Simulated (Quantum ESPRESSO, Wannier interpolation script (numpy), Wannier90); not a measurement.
# Fe3Si: intrinsic Hall effects, part 2 of 3

How large a transverse current does the Berry curvature of Fe3Si drive, and how does it follow the filling?

Quantum ESPRESSO and Wannier90; PBE, plane waves, spinors with spin–orbit coupling; Wannier interpolation.

So far. Step 2 (The state with spin–orbit coupling): The run ends ferromagnetic, in the typed pattern.

The database entry behind the starting cell is an old determination (1945), so it need not match the best structure at ambient conditions.

### 7. Check of the interpolation

Level of this step: PBE plane-wave DFT on spinors with spin-orbit coupling, PseudoDojo norm-conserving fully relativistic potentials; Wannier interpolation (Wannier90).

Before any sum the model is held against the path.

Input file w.win:

```
(the same file with)
geninterp = true
```

The run is started by

```
> OMP_NUM_THREADS=1 postw90.x w > geninterp.out
```

What it wrote:

```text
[excerpt: banners, tables of k-points and intermediate centres left out]
                                    SYSTEM
                                    ------
                              Lattice Vectors (Ang)
                    a_1     0.000000   2.827500   2.827500
                    a_2     2.827500   0.000000   2.827500
                    a_3     2.827500   2.827500   0.000000
                   Unit Cell Volume:      45.21035  (Ang^3)
                        Reciprocal-Space Vectors (Ang^-1)
                    b_1    -1.111085   1.111085   1.111085
                    b_2     1.111085  -1.111085   1.111085
                    b_3     1.111085   1.111085  -1.111085
 *----------------------------------------------------------------------------*
 |   Site       Fractional Coordinate          Cartesian Coordinate (Ang)     |
 +----------------------------------------------------------------------------+
 | fe   1   0.50000   0.50000   0.50000   |    2.82750   2.82750   2.82750    |
 | fe   2   0.25000   0.25000   0.25000   |    1.41375   1.41375   1.41375    |
 | fe   3   0.75000   0.75000   0.75000   |    4.24125   4.24125   4.24125    |
 | si   1   0.00000   0.00000   0.00000   |    0.00000   0.00000   0.00000    |
 *----------------------------------------------------------------------------*
 *-------------------------------- POSTW90 -----------------------------------*
 |  Number of Wannier Functions               :                62             |
 |  Number of electrons per state             :                 1             |
 |  Scissor shift applied to conduction bands :             0.000             |
 |  Number of valence bands                   :       not defined             |
 |  Fermi energy (eV)                         :             0.000             |
[... cut ...]
 |  Global interpolation k-points defined     :                 F             |
 *----------------------------------------------------------------------------*
 *----------------------------------------------------------------------------*
 *------------------------Generic Band Interpolation--------------------------*
 |  Compute Properties at given k-points      :                 T             |
 |  Calculate band gradients                  :                 F             |
 |  Write data into a single file             :                 T             |
 *----------------------------------------------------------------------------*
 *---------------------------------- K-MESH ----------------------------------*
 +----------------------------------------------------------------------------+
 |                    Distance to Nearest-Neighbour Shells                    |
 |                    ------------------------------------                    |
 |          Shell             Distance (Ang^-1)          Multiplicity         |
 |          -----             -----------------          ------------         |
 +----------------------------------------------------------------------------+
 | The b-vectors are chosen automatically                                     |
 | The following shells are used:                       1                     |
 +----------------------------------------------------------------------------+
 |                        Shell   # Nearest-Neighbours                        |
 |                        -----   --------------------                        |
 |                          1               8                                 |
 +----------------------------------------------------------------------------+
 | Completeness relation is fully satisfied [Eq. (B1), PRB 56, 12847 (1997)]  |
 +----------------------------------------------------------------------------+
 |                  b_k Vectors (Ang^-1) and Weights (Ang^2)                  |
 |                  ----------------------------------------                  |
 |            No.         b_k(x)      b_k(y)      b_k(z)        w_b           |
 |            ---        --------------------------------     --------        |
 +----------------------------------------------------------------------------+
 |                           b_k Directions (Ang^-1)                          |
 |                           -----------------------                          |
 |            No.           x           y           z                         |
 |            ---        --------------------------------                     |
 +----------------------------------------------------------------------------+
 Reading restart information from file w.chk :
 written on   at 21:53:44 ... done
 *---------------------------------------------------------------------------*
 |                      Generic Band Interpolation routines                  |
 *---------------------------------------------------------------------------*
 |                                All done.                                  |
 *---------------------------------------------------------------------------*
 *===========================================================================*
 *===========================================================================*
 All done: postw90 exiting
```

Wannier model against the run's bands. The electronic bands at the labelled points (eV, zero at the Fermi level; # counts the bands kept):

```tsv
point	#23	#24	#25	#26	#27	#28	#29	#30
Γ	-0.44	0.58	0.60	0.62	1.53	1.53	1.65	1.65
X	-0.56	-0.55	-0.47	-0.34	-0.33	0.06	0.15	0.60
U	-0.79	-0.58	-0.52	-0.34	-0.08	0.10	0.27	0.89
K	-0.81	-0.58	-0.52	-0.34	-0.08	0.11	0.26	0.87
Γ	-0.44	0.58	0.60	0.62	1.53	1.53	1.65	1.65
L	-0.84	-0.72	-0.49	-0.47	-0.45	1.14	1.15	1.37
```

The same for DFT:

```tsv
point	#23	#24	#25	#26	#27	#28	#29	#30
Γ	-0.44	0.58	0.60	0.62	1.53	1.53	1.65	1.65
X	-0.56	-0.55	-0.47	-0.34	-0.33	0.06	0.15	0.60
U	-0.79	-0.59	-0.51	-0.35	-0.08	0.11	0.32	0.89
K	-0.80	-0.59	-0.51	-0.35	-0.08	0.11	0.32	0.88
Γ	-0.44	0.58	0.60	0.62	1.53	1.53	1.65	1.65
L	-0.84	-0.72	-0.49	-0.47	-0.45	1.14	1.15	1.37
```

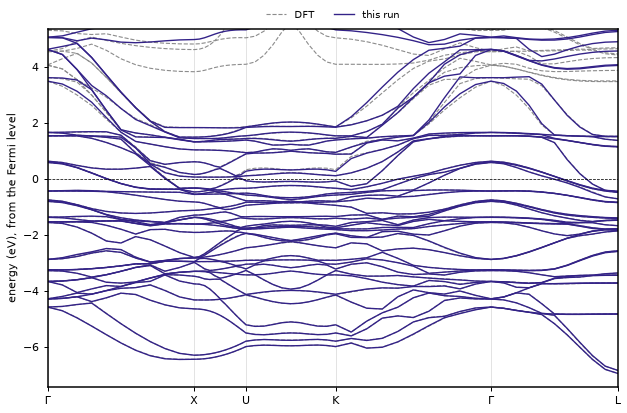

Electronic bands along the path; dashed: DFT.

Read from the output:

| Item | Value |
| --- | --- |
| miss along the path near the Fermi energy, r.m.s. | 0.0086 eV |
| miss along the path near the Fermi energy, largest | 0.0748 eV |

### 8. Hall conductivity by postw90

postw90 sums the same curvature point by point at zero temperature, here on a coarse mesh as a check of size and sign.

Input file w.win:

```
(the same file with)
berry = true
berry_task = ahc
berry_kmesh = 12 12 12
berry_curv_adpt_kmesh = 3
berry_curv_adpt_kmesh_thresh = 100
fermi_energy_min = 16.6602
fermi_energy_max = 18.6602
fermi_energy_step = 0.1
```

The run is started by

```
> OMP_NUM_THREADS=1 mpirun -n 4 postw90.x w > ahc.out
```

What it wrote:

```text
[excerpt: banners, tables of k-points and intermediate centres left out]
                                    SYSTEM
                                    ------
                              Lattice Vectors (Ang)
                    a_1     0.000000   2.827500   2.827500
                    a_2     2.827500   0.000000   2.827500
                    a_3     2.827500   2.827500   0.000000
                   Unit Cell Volume:      45.21035  (Ang^3)
                        Reciprocal-Space Vectors (Ang^-1)
                    b_1    -1.111085   1.111085   1.111085
                    b_2     1.111085  -1.111085   1.111085
                    b_3     1.111085   1.111085  -1.111085
 *----------------------------------------------------------------------------*
 |   Site       Fractional Coordinate          Cartesian Coordinate (Ang)     |
 +----------------------------------------------------------------------------+
 | fe   1   0.50000   0.50000   0.50000   |    2.82750   2.82750   2.82750    |
 | fe   2   0.25000   0.25000   0.25000   |    1.41375   1.41375   1.41375    |
 | fe   3   0.75000   0.75000   0.75000   |    4.24125   4.24125   4.24125    |
 | si   1   0.00000   0.00000   0.00000   |    0.00000   0.00000   0.00000    |
 *----------------------------------------------------------------------------*
 *-------------------------------- POSTW90 -----------------------------------*
 |  Number of Wannier Functions               :                62             |
 |  Number of electrons per state             :                 1             |
 |  Scissor shift applied to conduction bands :             0.000             |
 |  Number of valence bands                   :       not defined             |
 |  Fermi energy     :      21 steps from   16.660 to   18.660 eV             |
[... cut ...]
 ==========     0.0809    -0.5679  -137.6070
 Fermi energy (ev):   17.6602
  Points triggering refinement:    0( 0.00%)
 AHC (S/cm)       x          y          z
 ==========     0.8618    10.0871  -271.6506
 Fermi energy (ev):   17.7602
  Points triggering refinement:    8( 0.46%)
 AHC (S/cm)       x          y          z
 ==========     0.8858     8.7969  -275.3623
 Fermi energy (ev):   17.8602
  Points triggering refinement:    0( 0.00%)
 AHC (S/cm)       x          y          z
 ==========    -0.6954    -0.9449  -214.1655
 Fermi energy (ev):   17.9602
  Points triggering refinement:    0( 0.00%)
 AHC (S/cm)       x          y          z
 ==========     1.9983   -19.8213   -53.0517
 Fermi energy (ev):   18.0602
  Points triggering refinement:    0( 0.00%)
 AHC (S/cm)       x          y          z
 ==========   -49.8144    41.4512  -109.2900
 Fermi energy (ev):   18.1602
  Points triggering refinement:    3( 0.17%)
 AHC (S/cm)       x          y          z
 ==========   -27.7384     9.6044  -169.6654
 Fermi energy (ev):   18.2602
  Points triggering refinement:    0( 0.00%)
 AHC (S/cm)       x          y          z
 ==========    -9.0123    31.0461    35.3764
 Fermi energy (ev):   18.3602
  Points triggering refinement:   12( 0.69%)
 AHC (S/cm)       x          y          z
 ==========    -4.1878    -5.3051  -226.9010
 Fermi energy (ev):   18.4602
  Points triggering refinement:    0( 0.00%)
 AHC (S/cm)       x          y          z
 ==========    -0.9597     0.0418   -67.2480
 Fermi energy (ev):   18.5602
  Points triggering refinement:    4( 0.23%)
 AHC (S/cm)       x          y          z
 ==========   -18.4552     6.1643  -239.6681
 Fermi energy (ev):   18.6602
  Points triggering refinement:    5( 0.29%)
 AHC (S/cm)       x          y          z
 ==========    27.7056   -25.1083  -132.4375
 *===========================================================================*
 *===========================================================================*
 All done: postw90 exiting
```

T = 0 K, mesh [12, 12, 12]. Table of anomalous Hall conductivity by shift of the Fermi energy, zero at the Fermi energy typed for the model:

```tsv
shift of the Fermi energy (eV)	yz (S/cm)	zx (S/cm)	xy (S/cm)
-1.000	1.3	3.5	-303
-0.900	-8.4	-11.5	-478
-0.800	-11.1	11.2	-329
-0.700	9.1	6.6	-461
-0.600	68.1	31.5	-384
-0.500	30	-32.4	-1714
-0.400	-6.3	11.8	-1161
-0.300	4.7	-0.3	-474
-0.200	2	-4.1	-182
-0.100	0.1	-0.6	-138
0.000	0.9	10.1	-272
0.100	0.9	8.8	-275
0.200	-0.7	-0.9	-214
0.300	2	-19.8	-53.1
0.400	-49.8	41.5	-109
0.500	-27.7	9.6	-170
0.600	-9	31	35.4
0.700	-4.2	-5.3	-227
0.800	-1	0	-67.2
0.900	-18.5	6.2	-240
1.000	27.7	-25.1	-132
```

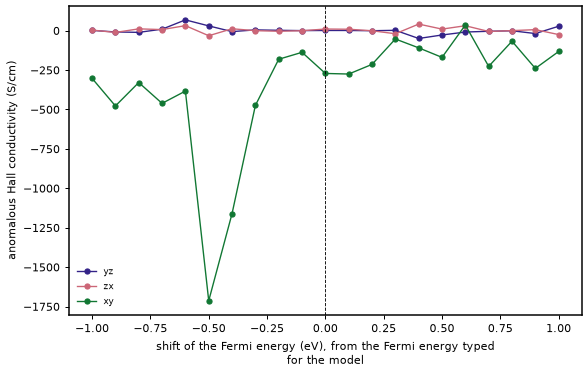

Anomalous Hall conductivity, plotted against shift of the Fermi energy.

The scan is centred on the Fermi energy typed for the model. At zero temperature and on this coarse mesh it is a rough check: at zero shift it gives (1, 10, -272) S/cm, and the dense sum at 300 K, made further on, gives (0, 0, -199) at a Fermi energy moved by +25 meV.

(Continued in part 3 of 3.)

[Logs and program files are shortened in this print: banners, set-up blocks, solver, clock and traceback lines can be left out without a mark of their own.]

[Logs are printed without paths, hosts, clocks, repeated set-up lines and the standing remarks that a program may print on its own settings, such as how far it seeks lower states.]

[Hosts, paths, dates, database ids (printed as entryN), source tags and the programs' standing remarks are cut or masked in the printed files.]

[Where a cell is said to come from a database of computed structures, the database is the Materials Project.]

[Lattice constants of own cells that a recipe calls measured were typed without a cited source.]

[This study's Quantum ESPRESSO runs used version 7.5.]
